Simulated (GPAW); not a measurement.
## Second-order optical response of ZnSe (Stilleite)

Aim: the second-order susceptibility of ZnSe (Stilleite), which has no centre of inversion.

Calculated with GPAW 26.7.0; DFT, PBE, plane-wave PAW (GPAW data sets), scalar-relativistic, independent-particle second-harmonic generation.

## 1. The structure

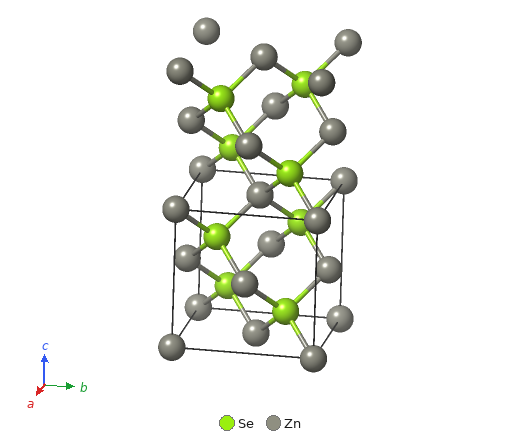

The cell as given, slightly off an axis (selenium green, zinc grey). 1×1×2 cells are drawn. This picture shows the conventional cell, with its axes. Bonds to atoms that aren't drawn are left out. Some periodic images of atoms are drawn too.

As a file:

```cif
data_structure
_symmetry_space_group_name_H-M 'P 1'
_symmetry_Int_Tables_number 1
_cell_length_a 4.0076
_cell_length_b 4.0076
_cell_length_c 4.0076
_cell_angle_alpha 60.000
_cell_angle_beta 60.000
_cell_angle_gamma 60.000
_cell_volume 45.51
loop_
_atom_site_label
_atom_site_type_symbol
_atom_site_fract_x
_atom_site_fract_y
_atom_site_fract_z
_atom_site_occupancy
Se1 Se 0.75000 0.75000 0.75000 1
Zn2 Zn 0.00000 0.00000 0.00000 1
```

## 2. Ground state

The self-consistent density comes first; it also tells whether there is a gap, which decides the occupations and the need for a Drude term.

This step: DFT, PBE, plane-wave PAW (GPAW data sets), scalar-relativistic, ground state (GPAW 26.7.0).

gs.py

```python
from ase import Atoms
from ase.dft.bandgap import bandgap
from gpaw import GPAW, PW, FermiDirac

atoms = Atoms(['Se', 'Zn'],
              cell=[[0.000000000000, 2.833800000000, 2.833800000000],
                    [2.833800000000, 0.000000000000, 2.833800000000],
                    [2.833800000000, 2.833800000000, 0.000000000000]],
              scaled_positions=[[0.750000000000, 0.750000000000, 0.750000000000],
                                [0.000000000000, 0.000000000000, 0.000000000000]],
              pbc=[True, True, True])
atoms.calc = GPAW(mode=PW(500), xc='PBE', kpts={'size': (7, 7, 7), 'gamma': True},
                  occupations=FermiDirac(0.05), maxiter=150, txt='gs.txt')
print('energy (eV)', atoms.get_potential_energy())
print('Fermi level (eV)', atoms.calc.get_fermi_level())
print('valence electrons', atoms.calc.get_number_of_electrons())
print('gap (eV)', bandgap(atoms.calc, output=None)[0])
print('direct gap (eV)', bandgap(atoms.calc, direct=True, output=None)[0])
atoms.calc.write('gs.gpw')
```

The run is started by

```
OMP_NUM_THREADS=1 python gs.py
```

Numbers of over 12 decimals in the logs are rounded to 6 here.

Output:

```text
__  _  _
 | _ |_)|_||  |
 |__||  | ||/\| - 26.7.0

Versions:
  Python: 3.12.14
  ASE:    3.29.0
  Numpy:  2.5.5
  Scipy:  1.18.1
  Libxc:  7.0.0

Input parameters:
  mode=PW(ecut=500.0),
  kpts=MonkhorstPack(size=(7, 7, 7), gamma=True),
  maxiter=150,
  occupations=Occupations(name='fermi-dirac', width=0.05, fixmagmom=False),
  xc=XC(name='PBE')

Diagonalizing LCAO Hamiltonian
Converting LCAO to pw mode

[...]
|          1 |        -2.643 |     2.000 |
|          2 |        -2.643 |     2.000 |
[...]
|         11 |         9.684 |     0.000 |
|         12 |         9.684 |     0.000 |

Gap: 1.298 eV
Transition (v -> c):
  (s=0, k=0, n=8, [0.00, 0.00, 0.00]) -> (s=0, k=0, n=9, [0.00, 0.00, 0.00])
No difference between direct/indirect transitions

--- standard output ---
energy (eV) -6.094547
Fermi level (eV) 4.552242
valence electrons 18.0
gap (eV) 1.297981
direct gap (eV) 1.297981
[key lines of the parts left out:]
Converged in 9 steps
Free energy:      -6.094547
dipole moment: (-7.077853, -7.077853, -7.077853)  # |e|*Ang
```

The job ended after 7.9 s (1 thread of Arm Neoverse V1, shared host; peak memory 0.14 GiB).

Numbers from this step:

```
energy                 : -6.095 eV
Fermi energy           : 4.552 eV
gap on the k-mesh      : 1.298 eV
direct gap on the mesh : 1.298 eV
electrons              : 18
```

There is a gap, 1.30 eV on this mesh (points off the mesh can give less).

## 3. Momentum matrix elements

Second-order sums need momentum matrix elements between all pairs of bands on a mesh that isn't folded by the point group.

This step: DFT, PBE, plane-wave PAW (GPAW data sets), scalar-relativistic, bands at fixed density, momentum matrix elements (GPAW 26.7.0).

nlo.py

```python
from ase.dft.bandgap import bandgap
from gpaw import GPAW, FermiDirac
from gpaw.nlopt.matrixel import make_nlodata

calc = GPAW('gs.gpw').fixed_density(kpts={'size': (10, 10, 10), 'gamma': False}, nbands=27, convergence={'bands': 21},
                                    occupations=FermiDirac(0.001), symmetry={'point_group': False, 'time_reversal': True}, txt='nlo.txt')
print('gap (eV)', bandgap(calc, output=None)[0])
print('direct gap (eV)', bandgap(calc, direct=True, output=None)[0])
print('top band over the Fermi level (eV)', min(calc.get_eigenvalues(kpt=k)[20] for k in range(len(calc.get_ibz_k_points()))) - calc.get_fermi_level())
calc.write('nlo.gpw', mode='all')
make_nlodata('nlo.gpw', ni=0, nf=21).write('mml.npz')
```

The run is started by

```
OMP_NUM_THREADS=1 python nlo.py
```

Output:

```text
Diagonalizing LCAO Hamiltonian
Converting LCAO to pw mode
convergence criteria:
- Maximum integral of absolute [eigenst]ate change: 4e-08 eV^2 / valence electron
maximum number of iterations: 150

SCF iterations
|iter     |      energy | eigst |  dens |
|iter:   1||             | +2.61 |       |
|iter:   2||             | +1.20 |       |
|iter:   3||             | +0.60 |       |
[...]
|iter:   7||             | -5.30 |       |
|iter:   8||             | -6.93 |       |
|iter:   9||             | -7.42c|       |
SCF steps: 9
  __  _  _
 | _ |_)|_||  |
[...]
Versions:
  Python: 3.12.14
  ASE:    3.29.0
  Numpy:  2.5.5
  Scipy:  1.18.1
  Libxc:  7.0.0

Input parameters:
  mode=PW(ecut=500.0),
  convergence={'bands': 21},
  gpts=array([21, 21, 21]),
  kpts=MonkhorstPack(size=(10, 10, 10), gamma=False),
  maxiter=150,
  nbands=27,
  occupations=Occupations(name='fermi-dirac', width=0.001, fixmagmom=False),
  parallel={},
  symmetry=Symmetry(point_group=False),
  xc=XC(name='PBE')

--- standard output ---
gap (eV) 1.608143
direct gap (eV) 1.608143
top band over the Fermi level (eV) 17.006041
At least 0.02 GB of memory is required on master.
Calculating momentum matrix elements for spin channel 0.
13.228893s |----------------------------------------| Time: 6.464s
```

Wall time 4.7 min (1 thread); peak memory 0.58 GiB.

This step gave:

* direct gap on the mesh: 1.608 eV

## 4. Second-harmonic generation

The second-order response, which needs sums over three bands.

This step: DFT, PBE, plane-wave PAW (GPAW data sets), scalar-relativistic, independent-particle second-harmonic generation (GPAW 26.7.0).

shg.py

```python
import numpy as np
from gpaw.mpi import world
from gpaw.nlopt.basic import NLOData
from gpaw.nlopt.shg import get_shg

nlodata = NLOData.load('mml.npz', comm=world)
w = np.linspace(0.05, 6, 121)
for pol in ['xyz']:
    x = get_shg(nlodata, freqs=w, eta=0.05, pol=pol, eshift=0, gauge='lg', out_name=f'shg_{pol}.npy')
    np.savetxt(f'shg_{pol}.txt', np.c_[w, x[1].real * 1e12, x[1].imag * 1e12], fmt='%.5g', header='eV, Re and Im chi(2) in pm/V')
```

The run is started by

```
OMP_NUM_THREADS=1 python shg.py
```

Output:

```text

--- standard output ---
Calculating SHG spectrum (in 1 cores).
Calculation in the lg gauge for element xyz.
At least 60.56 MB of memory is required.
56.677341s |----------------------------------------| Time: 28.374s
```

It took 29 s on 1 thread; peak memory 0.1 GiB.

Numbers from this step:

* largest chi(2) component at low energy: 80.25 pm/V
* largest chi(2) at a resonance: 513.1 pm/V

The |χ(2)(−2ω;ω,ω)|, xyz by pump photon energy:

```tsv
pump photon energy (eV)	|χ(2)(−2ω;ω,ω)|, xyz (pm/V)
0.5	96.5
1.0	147
1.5	191
2.0	234
2.5	174
3.0	330
3.5	353
4.0	141
4.5	56.5
5.0	88.4
5.5	55.7
6.0	51.9
```

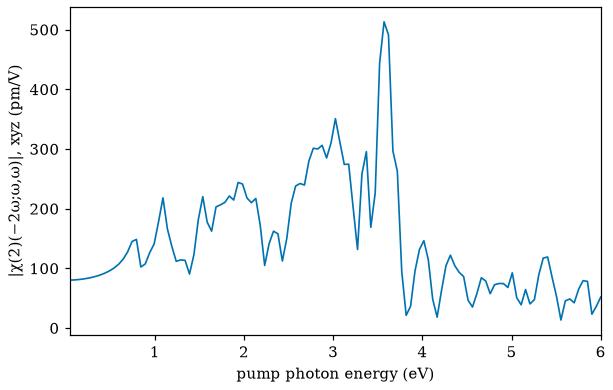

|χ(2)(−2ω;ω,ω)|, xyz against pump photon energy.

## 5. Shift current

Without inversion, absorption moves charge within the cell, which gives a direct current under uniform light.

This step: DFT, PBE, plane-wave PAW (GPAW data sets), scalar-relativistic, independent-particle shift current (GPAW 26.7.0).

shift.py

```python
import numpy as np
from gpaw.mpi import world
from gpaw.nlopt.basic import NLOData
from gpaw.nlopt.shift import get_shift

nlodata = NLOData.load('mml.npz', comm=world)
w = np.linspace(0.0, 8, 121)
for pol in ['xyz']:
    x = get_shift(nlodata, freqs=w, eta=0.2, pol=pol, eshift=0, Etol=0.01, out_name=f'shift_{pol}.npy')
    np.savetxt(f'shift_{pol}.txt', np.c_[w, x[1].real * 1e6], fmt='%.5g', header='eV, sigma in uA/V^2')
```

The run is started by

```
OMP_NUM_THREADS=1 python shift.py
```

Output:

```text

--- standard output ---
Calculating shift current (in 1 cores).
Calculation for element xyz.
At least 60.56 MB of memory is required.
2.214074s |----------------------------------------| Time: 0.987s
```

The job ended after 1.9 s (1 thread; peak memory 0.1 GiB).

Numbers from this step:

```
largest shift conductivity in size : 36.46 uA/V²
```

Table of shift-current conductivity, xyz by photon energy:

```tsv
photon energy (eV)	shift-current conductivity, xyz (uA/V²)
0	0
1	0.513
2	2.74
3	6.90
4	16.6
5	26.4
6	28.9
7	19.5
8	7.69
```

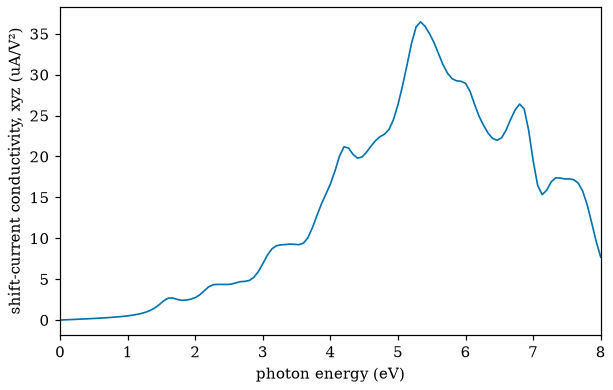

Shift-current conductivity, xyz, plotted against photon energy.

## 6. Summary of results

| Item | Value |
| --- | --- |
| largest chi(2) component at low energy (second-harmonic generation, xyz) | 80.2 pm/V |
| largest shift conductivity in size (shift current) | 36.5 uA/V² |

What this shows: The largest component at low energy is 80.2 pm/V; the highest resonance of the components run reaches 513 pm/V on the program's fine grid, a height that hangs on mesh and broadening. Heights and fine structure depend on the k-mesh and the broadening typed. These are independent-particle sums without local fields or excitons, and a gap that is too small makes χ(2) too large.

[Machine, clock and banner lines and Python warnings are left out of the logs.]

[Logs are printed without paths, hosts, clocks, repeated set-up lines and the standing remarks that a program may print on its own settings, such as how far it seeks lower states.]

[Hosts, paths, dates, database ids (printed as entryN), source tags and the programs' standing remarks are cut or masked in the printed files.]
